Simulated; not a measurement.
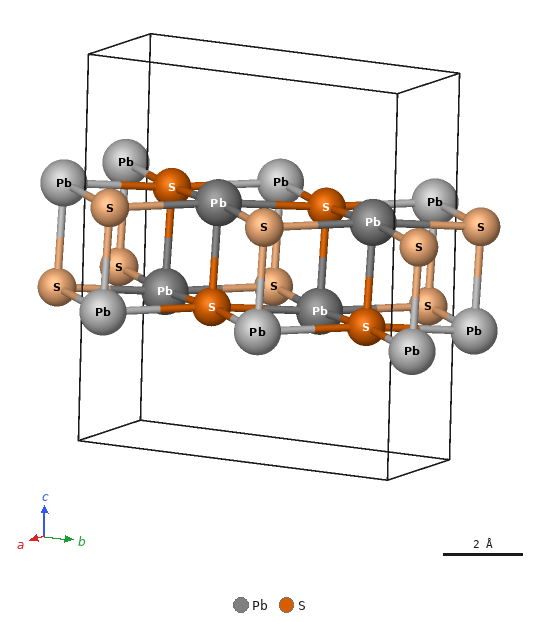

**Figure 1.** The structure (ball-and-stick view of the 1 × 2 repeat of the cell, with the vacuum cut short, seen slightly off an axis; neighbours outside the cell are drawn fainter). An atom can appear more than once, as a periodic image. Near neighbours in the periodic cell (some may lie outside the picture): Pb has 5 S at 2.69 to 3.01 Å; S has 5 Pb at 2.69 to 3.01 Å.

**PbS: single-point calculation**

- system: PbS (4 atoms in the cell)
- method: DFT, r2SCAN, dispersion d3bj, plane waves, PAW, no spin polarisation

The structure derives from an entry of the Crystallography Open Database. Figures and captions count atoms from 1; the log counts them from 0 in places.

### Input
```yaml
crystal:
  lattice:
    - [3.000429627687, -3.00303880917, -0.0001082476743136]
    - [3.000429627687, 3.00303880917, -0.0001082476743136]
    - [-1.102493291176, 0.0, 11.0817150259]
  atoms:
    - { symbol: Pb, position: [0.7734223048556, 0.7734223048556, 0.6268818447409] }
    - { symbol: Pb, position: [0.2265776951444, 0.2265776951444, 0.3731181552591] }
    - { symbol: S, position: [0.2712715885546, 0.2712715885546, 0.6159401198039] }
    - { symbol: S, position: [0.7287284114454, 0.7287284114454, 0.3840598801961] }
  symmetry: { detect: false }
basis:
  ecutwfc: 420
  ecutrho_ratio: 4
kpoints:
  mp_grid: { grid: [6, 6, 2] }
hamiltonian:
  xc: r2scan
  dispersion: d3bj
scf:
  occupations: { method: gaussian, width: 0.05 }
output:
  forces: true
  stress: true
```

Run on 4 threads of Arm Neoverse V1, 24 GiB of memory available, shared host.

Launch command:
```bash
dft run input.yaml --threads 4 --pin off --max-ram 8192MiB --backend cpu --events-out ev --progress --plain --runs-dir out
```

### Log
```
Warning: basis.ecutwfc = 420 eV is below the records' recommended 500 eV, and the density's cutoff is lower with it unless basis.ecutrho_ratio is high enough to keep the records' density cutoff: compare with a run at a higher cutoff
Warning: basis.ecutrho_ratio = 4 (ecutrho = 1680 eV) is below the records' recommended 2000 eV
Warning: the engine holds no damping parameters fitted to this dispersion correction and functional, so the run takes those fitted to r2scan beside the three-body term, which d3bj leaves out (hamiltonian.dispersion, under Limitations)
Engine: dft, aarch64-unknown-linux-gnu
Pseudopotentials: kind: paw
Pseudopotential: Pb, paw, valence charge 14, recommended cutoff 500 eV (meta_gga), Pb.paw
Pseudopotential: S, paw, valence charge 6, recommended cutoff 500 eV (meta_gga), S.paw
Functional definition: r2SCAN
  parameter k0 = 0.174
  parameter k1 = 0.065
  parameter a1 = 4.9479
  exchange = r2scan_x(k0 = k0, k1 = k1, a1 = a1)
  correlation = r2scan_c
Crystal: 4 atoms, lattice volume = 199.701 Å³
Basis set: ecut = 420 eV, 3875 PW (Γ), exchange–correlation on 120×120×300 points (64 copies of the dense FFT grid, shifted against one another)
Bands: 24, of which v1, the nominal top of the filled ones, is band 20 counted from 1 (19 counted from 0)
Symmetry: 1 space group operations
k-points: 40 of 72 (time reversal used)
Non-local potential: Pb, projectors of the file, l = 0: 2, l = 1: 2, l = 2: 2, l = 3: 2
Non-local potential: S, projectors of the file, l = 0: 2, l = 1: 2, l = 2: 2
PAW form: soft (Blöchl's): semilocal exchange-correlation on the pseudo side does not see the compensation charge
PAW frozen core: Pb, regenerated for the run's functional (the file was generated under x = pbe(κ = 0.804, μ = 0.2195149727645171), c = pbe(β = 0.06672455060314922))
PAW frozen core: S, regenerated for the run's functional (the file was generated under x = pbe(κ = 0.804, μ = 0.2195149727645171), c = pbe(β = 0.06672455060314922))
PAW one-centre angular grid: Pb, 590 points (default); XC on 160 Gauss nodes
PAW one-centre angular grid: S, 302 points (default); XC on 160 Gauss nodes
Initial density: superposition of atomic densities (neutral atoms: chi_scale 0, normalization atom), corrected by the library's trained network
Initial wavefunctions: pseudopotential atomic-orbital guess
Functional: x = r2scan, c = r2scan; τ floored in thin density (d = 2e-4 eV/Å³)
SCF iter   1: F=—  HF=-25656.055182 eV  |F-HF|=—  |Δ(HF+E_count)|=         —  Δρ=4.54e-3  dr2=3.63e-2  dr2_τ=1.11e-2  ethr=1.77e-3  ⟨swp⟩=6.8  Hψ=4883  notcnv=0
preconditioner: auto → Resta (q_TF=auto, 2.087 Å⁻¹)  ε∞=2.3  [insulator: Δε(μ)=2.385 eV  Ē_g=14.612 eV  σ=0.050 eV  W_gap=1.00  n_scr=26 (ndim 8)  ℏωp=16.6 eV  f_vac=0.420  D(μ)=0.00/eV (n_scr^D=0)  ε∞_Penn≈2.3]
SCF iter   2: F=—  HF=-25656.067049 eV  |F-HF|=—  |Δ(HF+E_count)|=   1.19e-2  Δρ=2.05e-3  dr2=9.25e-3  dr2_τ=1.69e-4  ethr=9.06e-5  ⟨swp⟩=2.8  Hψ=2238  notcnv=0
SCF iter   3: F=—  HF=-25656.068423 eV  |F-HF|=—  |Δ(HF+E_count)|=   1.37e-3  Δρ=5.18e-4  dr2=9.94e-4  dr2_τ=4.69e-5  ethr=2.31e-5  ⟨swp⟩=3.0  Hψ=1885  notcnv=0
SCF iter   4: F=—  HF=-25656.069117 eV  |F-HF|=—  |Δ(HF+E_count)|=   6.94e-4  Δρ=1.51e-4  dr2=2.08e-4  dr2_τ=9.31e-6  ethr=2.48e-6  ⟨swp⟩=2.0  Hψ=1262  notcnv=0
SCF iter   5: F=—  HF=-25656.069518 eV  |F-HF|=—  |Δ(HF+E_count)|=   4.01e-4  Δρ=5.12e-5  dr2=2.53e-5  dr2_τ=3.18e-7  ethr=5.19e-7  ⟨swp⟩=2.0  Hψ=1234  notcnv=0
SCF iter   6: F=—  HF=-25656.069634 eV  |F-HF|=—  |Δ(HF+E_count)|=   1.16e-4  Δρ=2.00e-5  dr2=1.48e-6  dr2_τ=4.44e-8  ethr=6.32e-8  ⟨swp⟩=2.3  Hψ=1322  notcnv=0
SCF iter   7: F=—  HF=-25656.069645 eV  |F-HF|=—  |Δ(HF+E_count)|=   1.14e-5  Δρ=1.04e-5  dr2=7.24e-7  dr2_τ=2.16e-8  ethr=3.71e-9  ⟨swp⟩=2.3  Hψ=1779  notcnv=0
SCF iter   8: F=-25656.069648 eV  HF=-25656.069648 eV  |F-HF|=3.77e-7  |Δ(HF+E_count)|=   2.18e-6  Δρ=3.03e-6  dr2=5.69e-8  dr2_τ=2.24e-9  ethr=2.50e-10  ⟨swp⟩=3.8  Hψ=4064  notcnv=0
SCF 1 converged in 8 iterations: F = -25656.069648 eV  dr2 = 5.69e-8
  greatest PAW one-centre occupation: 0.980 electrons in one spin orbital (limit 2), on the Pb atom at site 1 (counted from 0), in its partial waves of l = 2
```

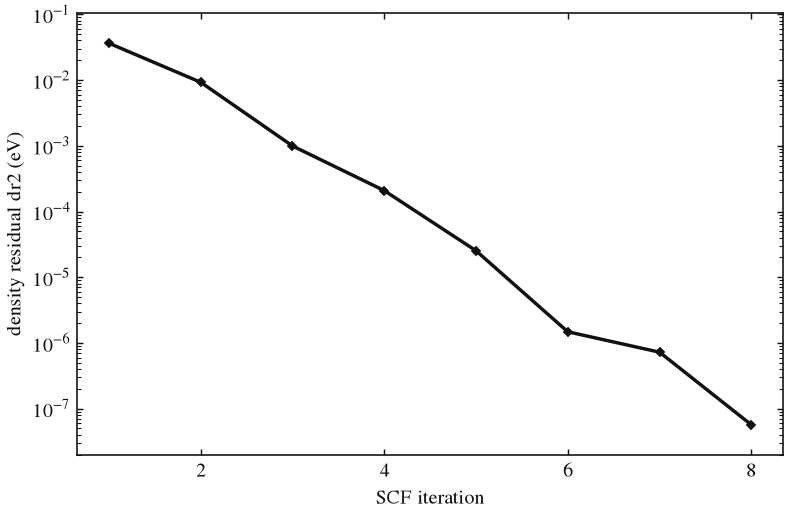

**Figure 2.** Convergence of the self-consistent field: density residual dr2 against the SCF iteration. The residual falls at every step.

```
SCF converged after 8 iterations
Free energy (F): -25656.069648 eV
Harris-Foulkes:  -25656.069648 eV  (|F-HF|=3.77e-7)
Internal energy: -25656.069648 eV  (E = F + TS)
E sigma→0 (E₀):  -25656.069648 eV
Fermi energy:    2.700896 eV
--- Per-component energies (eV) ---
  E_band       = -368.460044
  E_kinetic    = 784.590733
  E_local      = -6841.116597  (includes V_loc(G=0)·N_el)
  E_nonlocal   = 758.560051
  E_hartree    = 3034.072822
  E_xc         = -599.528039
  E_vxc        = -478.458274  (∫ρ·V_xc dr)
  E_paw        = -22082.807661  (= ΣΔE_a)
  E_vpaw       = -690.540502  (= ΣTr[D̂ρ^β])
  E_aug_tail   = 0.000099  (compensation charges beyond the density's cutoff)
  E_vtau       = 30.353745  (kinetic-family band-sum trace: ∫τ·v_τ [+ j·A + Jᵃ·Aᵃ] dr)
  E_ewald      = -711.167154
  E_disp       = -0.385374  (pairwise vdW)
  E_core_change = 1.711471  (= ΣΔE_core)
  E_smearing   = -0.000000  (= −TS)
  E_closure    = -0.000000  (closes the sum)
  Σ components = -25656.069648   (vs F -25656.069648, Δ=0.00e0)
--- Forces (eV/Å), atoms counted from 1 ---
  atom   1  Pb    -0.00042270     0.00000080    -0.11050753
  atom   2  Pb     0.00042239    -0.00000046     0.11028761
  atom   3  S      0.00035048    -0.00000006    -0.20602610
  atom   4  S     -0.00035022    -0.00000006     0.20617614
  max |Σ_I F_I| component: 6.99e-5 eV/Å
--- Stress (GPa, compression-positive) ---
       -0.711062       0.000000       0.000364
        0.000000      -0.761920       0.000000
        0.000364       0.000000      -0.771347
  P = ⅓ Tr σ = -0.7481 GPa (-7.481 kbar)
```

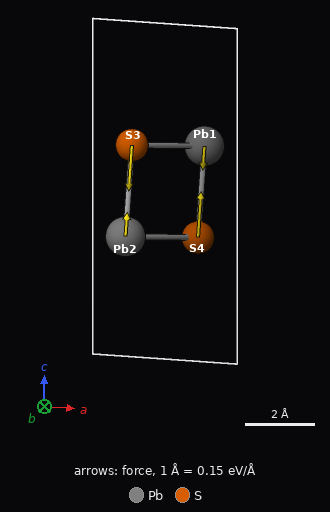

**Figure 3.** Forces on the atoms as yellow arrows (ball-and-stick view of the cell of the calculation, with the vacuum cut short, along the b axis; atoms are numbered from 1 in the order of the input). The largest act on S3, S4 (0.21 eV/Å); Pb1, Pb2 (0.11 eV/Å). The geometry is not a stationary point of this energy.

### Results in brief

| quantity | value |
| --- | --- |
| outcome | converged |
| space group (tolerance 0.01 Å) | C2/m (12) |
| electrons treated | 40 |
| free energy | −25656.0696 eV |
| Fermi energy | 2.701 eV |
| pressure | −0.75 GPa |
| largest force (length of the vector) | 0.206 eV/Å |
| wall time | 7.9 s (CPU time 31 s) |
| peak memory | 0.68 GiB |

### Remarks

Settings chosen away from the usual ones: hamiltonian.xc = "r2scan", crystal.symmetry = {"detect": false}, hamiltonian.dispersion = "d3bj". Notes on the run: the cutoff is below the recommended one; the dispersion correction has no parameters fitted for this combination and takes those fitted for r2SCAN with other terms. Spin–orbit coupling is left out, which matters for Pb.
